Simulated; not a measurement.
# Al_i (8-fold void) in Al2O3 (R-3c), charge +1, part 2 of 2

Aim: the structure, spin and electronic states of Al_i (8-fold void) in Al2O3 (R-3c) with charge +1. The model is a cell of 80 host atoms with 1 Al put in.

Plane-wave PAW DFT, PBEsol; relaxation and single points of a defect supercell at fixed charge in a uniform background.

So far: The starting structure; Geometry, PBEsol.

## (3) Single point

Level of this step: plane-wave PAW DFT, PBEsol; single point of a charged defect supercell on the structure relaxed with PBEsol; PAW set soft_1.

Defect states can disperse in a cell of this size, so the energy is taken again at a 2×2×2 shifted mesh, on the relaxed structure. This run also reports how far each state near the gap is spread.

The sampling is now a 2×2×2 shifted mesh.

Contents of qp1.point/input.yaml:

```yaml
crystal:
  checkpoint: "../qp1.relax.run"
  host: checkpoint
total_charge: 1
basis:
  ecutwfc: 420
  xc_grid: 2
hamiltonian:
  xc: pbesol
  pseudopotentials: { kind: paw, paw: { folder: soft_1 }, xc_functional: pbe }
kpoints:
  mp_grid: { grid: [2, 2, 2], shift: [0.5, 0.5, 0.5] }
scf:
  occupations: { method: fermi_dirac, width: 0.01 }
  max_iter: 100
output:
  forces: true
  eigenvalues: true
  charged_corrections:
    epsilon: [3.29, 3.29, 3.26]
    static_epsilon: [9.66, 9.66, 11.75]
    defect_position: [0.494839, 0.495925, 0.009237]
  eigenstates: { localisation: true }
  populations: true
  band_densities: [{ bands: [v1, v1] }, { bands: [c1, c1] }]
  write_density: true
  write_potential: true
  volumetric_format: npy
checkpoint:
  read: "../qp1.relax.run"
  write: "../qp1.point.run"
  compress: false
  write_wavefunctions: false
  write_every: 100000
```

Run with:

```sh
$ dft run input.yaml --threads 4 --pin off --max-ram 7536MiB --backend cpu --events-out ev --progress --plain --runs-dir out
```

Numbers of over 12 decimals in the logs are rounded to 6 here.

Output:

```text
[...]
crystal.checkpoint: the structure is that of <dir>, a `relax` run, at its step 7: its result, under pbesol at a charge of 1 e; 81 atoms read, 0 with a starting moment; crystal.structure_sha256 for this input is
[...]
Crystal: 81 atoms, lattice volume = 684.717 Å³
Basis set: ecut = 420 eV, 13355 PW (Γ), exchange–correlation on 144×144×144 points (8 copies of the dense FFT grid, shifted against one another)
Bands: 274, of which v1, the nominal top of the filled ones, is band 193 counted from 1 (192 counted from 0)
Symmetry: 1 space group operations
[...]
k-points: 4 of 8 (time reversal used)
[...]
iter 1 solved again at ethr=5.14e-6 eV; its pass at ethr=3.10e-3 eV (dr2=1.98e-2 eV) is discarded
[...]
SCF iter   7: F=-44357.379706 eV  HF=-44357.379706 eV  |F-HF|=4.51e-10  |Δ(HF+E_count)|=   3.72e-8  Δρ=1.31e-6  dr2=9.85e-9  ethr=2.59e-11  ⟨swp⟩=8.0  Hψ=5354  notcnv=0
SCF 1 converged in 7 iterations: F = -44357.379706 eV  dr2 = 9.85e-9
[...]
SCF converged after 7 iterations
Free energy (F): -44357.379706 eV
[...]
Internal energy: -44357.379706 eV  (E = F + TS)
E sigma→0 (E₀):  -44357.379706 eV
Fermi energy:    15.012560 eV
[...]
--- Forces (eV/Å), atoms counted from 1 ---
  atom   1  Al     0.00262327     0.10091801     0.00939255
  atom   2  Al    -0.00060473     0.06361586    -0.01198197
  [... 7 atoms left out ...]
  atom  10  O     -0.08937607    -0.10628740    -0.02071403
  [... 1 atom left out ...]
  atom  12  Al     0.00145846    -0.00038590     0.00711180
  [... 15 atoms left out ...]
  atom  28  O     -0.13538890     0.02423801     0.02237262
  [... 7 atoms left out ...]
  atom  36  O     -0.04771922     0.12880708    -0.02184031
  [... 10 atoms left out ...]
  atom  47  O      0.04860066    -0.12944647     0.02160637
  [... 11 atoms left out ...]
  atom  59  O      0.13501614    -0.02394067    -0.02254465
  [... 3 atoms left out ...]
  atom  63  Al    -0.00059232     0.00057292    -0.00680010
  [... 11 atoms left out ...]
  atom  75  O      0.08891495     0.10676334     0.02183020
  [... 5 atoms left out ...]
  atom  81  Al    -0.00090030     0.00032991     0.00052370
  max |Σ_I F_I| component: 2.10e-7 eV/Å
[...]
F Makov-Payne    = n/a  (the rows are of the electrons' constant alone; dft place-levels tells what screens the charge)
[...]
--- Band table (eV) ---
[...]
[... further k-points left out ...]
--- Löwdin populations: 81 sites ---
  site symbol       q [e]
     0     Al      1.7600
     1     Al      1.7509
  [... 7 atoms left out ...]
     9      O      6.7446
  [... 1 atom left out ...]
    11     Al      1.7850
  [... 15 atoms left out ...]
    27      O      6.7446
  [... 7 atoms left out ...]
    35      O      6.7446
  [... 10 atoms left out ...]
    46      O      6.7446
  [... 11 atoms left out ...]
    58      O      6.7446
  [... 3 atoms left out ...]
    62     Al      1.7850
  [... 11 atoms left out ...]
    74      O      6.7446
  [... 5 atoms left out ...]
    80     Al      1.8028
  spilling = 0.007924 (of n_electrons = 386.000000)
--- Band densities, each state counted as filled ---
  window                                       electrons  max residual (eV)  cut levels
  bands: [v1, v1]                               2.000000             3.3e-9           0
  bands: [c1, c1]                               2.000000             4.3e-4           0
```

Elapsed: 71 s, on 4 threads of Arm Neoverse V1, shared host; peak memory 3.5 GiB; 4.7 min of CPU time.

Under PBEsol at a 2×2×2 shifted mesh the largest force component on this structure is 0.14 eV/Å, so it isn't at rest in these settings.

States next to the filling edge at the first k-point, on the run's own zero (eigenstates.tsv). The participation number counts the atoms that a state is spread over, of 81; bands count from 0.

```tsv
spin	band	energy (eV)	occupation	participation	largest share on	share
both	187	7.452	2.00	33.9	O5	0.07
both	188	7.510	2.00	25.7	O38	0.09
both	189	7.510	2.00	25.7	O30	0.11
both	190	7.646	2.00	40.4	O55	0.05
both	191	7.646	2.00	40.4	O49	0.05
both	192	13.873	2.00	78.1	O10	0.02
both	193	15.334	0.00	77.1	O10	0.02
both	194	16.082	0.00	50.6	Al12	0.04
both	195	16.497	0.00	63.8	Al12	0.03
both	196	16.556	0.00	50.5	O47	0.05
both	197	16.556	0.00	50.5	O59	0.04
```

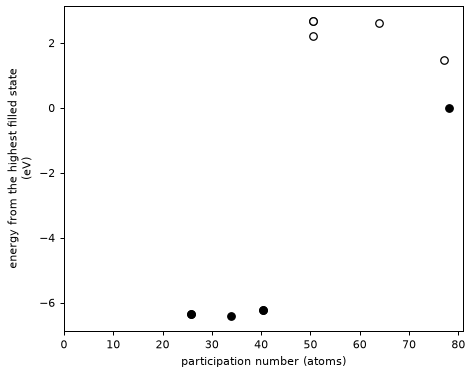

States next to the filling edge at the first k-point: energy against spread. Filled marks are occupied, open marks empty.

Under PBEsol at the first k-point of a 2×2×2 shifted mesh, the highest filled state is spread over 78 of 81 atoms, and the lowest empty one, 1.46 eV above it, is spread over 77 of 81 atoms.

Löwdin populations of the atoms near the centre, and their excess over far atoms of the same element, which can also hold differences between inequivalent host sites (the log counts sites from 0):

```tsv
atom	distance from the centre (Å)	electrons	excess
Al81	0.08	1.803	0.050
O47	1.82	6.745	-0.030
O10	1.82	6.745	-0.030
O28	1.87	6.745	-0.030
O59	1.88	6.745	-0.030
O75	1.93	6.745	-0.030
O36	1.93	6.745	-0.030
Al63	2.32	1.785	0.032
```

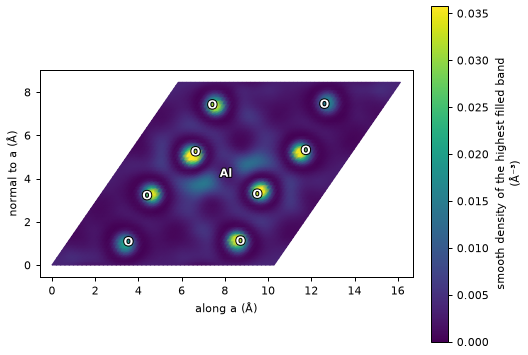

Smooth density of the highest filled band in the ac plane at fractional y = 0.496, through the centre, with atoms of O and Al within 0.45 Å of it.

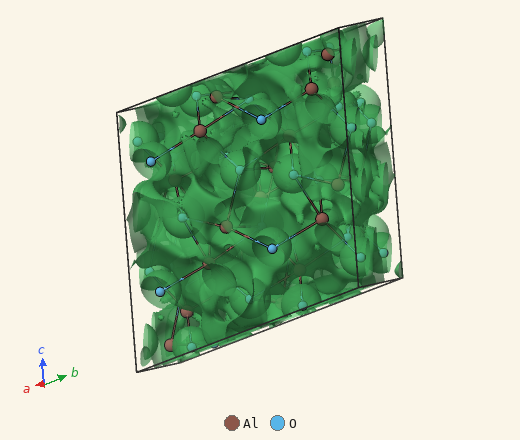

Surface of smooth density of the highest filled band = 0.0025 Å⁻³, which holds about 70 % of the integral of its size. Bonds to atoms that aren't drawn are left out.

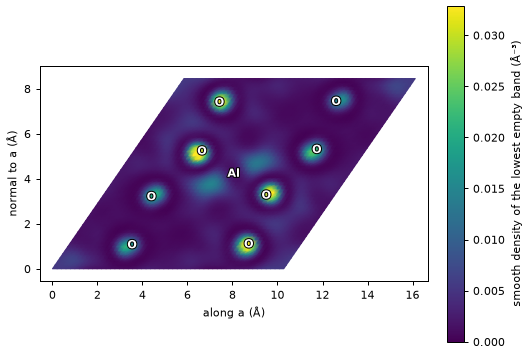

Smooth density of the lowest empty band in the ac plane at fractional y = 0.496, through the centre, with atoms of O and Al within 0.45 Å of it.

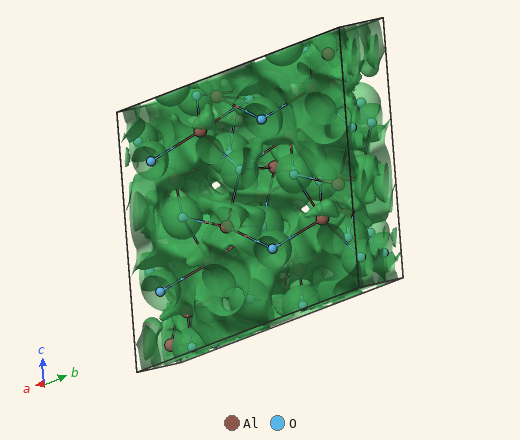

Surface of smooth density of the lowest empty band = 0.0025 Å⁻³, which holds about 70 % of the integral of its size. Bonds to atoms that aren't drawn are left out.

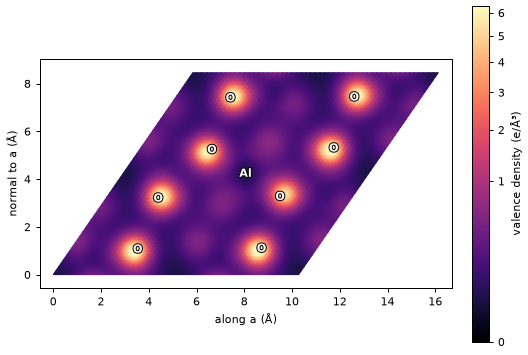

Valence density in the ac plane at fractional y = 0.496, through the centre, with atoms of O and Al within 0.45 Å of it. It is the smooth field of the valence electrons, not physical close to the nuclei. The colour scale is stretched toward low values.

From the caveats of place-levels on the PBEsol run of this state at a 2×2×2 shifted mesh, each cut to its opening words:

- charge +1: it parts from the run at its places by a charge that spreads by about 3.7 Å along one vector (1.4 Å or more is wide), by its potential at epsilon [3.29, 3.29, [...]
- charge +1: a band-filling correction moves a carrier to the host's band edge, which changes its energy by -0.146 eV
- charge +1: its displacements don't fall off away from the defect: farther atoms stand 0.029 Å off the host's places

## (4) Outcome

```json
{
  "charge": "+1",
  "total moment": "none, the run has no spin polarisation",
  "energy gained in the first finished relaxation of this state as set up": "7.54 eV, from the start as set up",
  "largest displacement from the places given at the start": "0.40 Å",
  "neighbours of Al81": "O 1.87, O 1.87, O 1.87, O 1.87, O 1.87, O 1.87 Å",
  "highest filled state at the first k-point": "spread over 78 of 81 atoms",
  "lowest empty state at the first k-point": "1.46 eV above it, spread over 77 of 81 atoms"
}
```

What this shows: At charge +1 the cell relaxes by 7.54 eV from its start (a figure that depends in part on that start) in its first finished relaxation; after the last one (PBEsol) atoms stand up to 0.40 Å from the places given at the start; at the first k-point the highest filled state is spread over 78 of 81 atoms and the lowest empty one lies 1.46 eV above it. place-levels (PBEsol) holds charge +1 at 0 μB, and puts (+2/+1) at 6.05 eV (with band filling) (no change of the lowest state) and (+1/0) at 5.49 eV (with band filling) (no change of the lowest state) above the valence top, with a gap of 6.04 eV. The energy fell by 7.539 eV from the randomly displaced start; against the sites as typed, Al12 ends farthest off, by 0.40 Å, once the mean shift is taken out. Against a neutral run at the same places, place-levels reads the difference in charge as wide (3.75 Å where it is widest against the cell, wide from 1.36 Å); the carrier so read can be that of either run. Under PBEsol at a 2×2×2 shifted mesh, the place-levels run that reads this state adds a band-filling term of -0.15 eV, which it does where it finds carriers beyond a band edge of the host. Keep in mind: PBEsol makes the gap too small and tends to spread out bound carriers; force components of up to 0.14 eV/Å remain in a run at the final settings.

[Logs are printed without paths, hosts, clocks, repeated set-up lines and the standing remarks that a program may print on its own settings, such as how far it seeks lower states.]

[Hosts, paths, dates, database ids (printed as entryN), source tags and the programs' standing remarks are cut or masked in the printed files.]

[A defect's name tells the site on which it was built; relaxed atoms can leave that site.]

[For some hosts the program warned that the k-mesh of the response run may be too coarse for force constants and the static dielectric constant; such warnings are not shown here.]
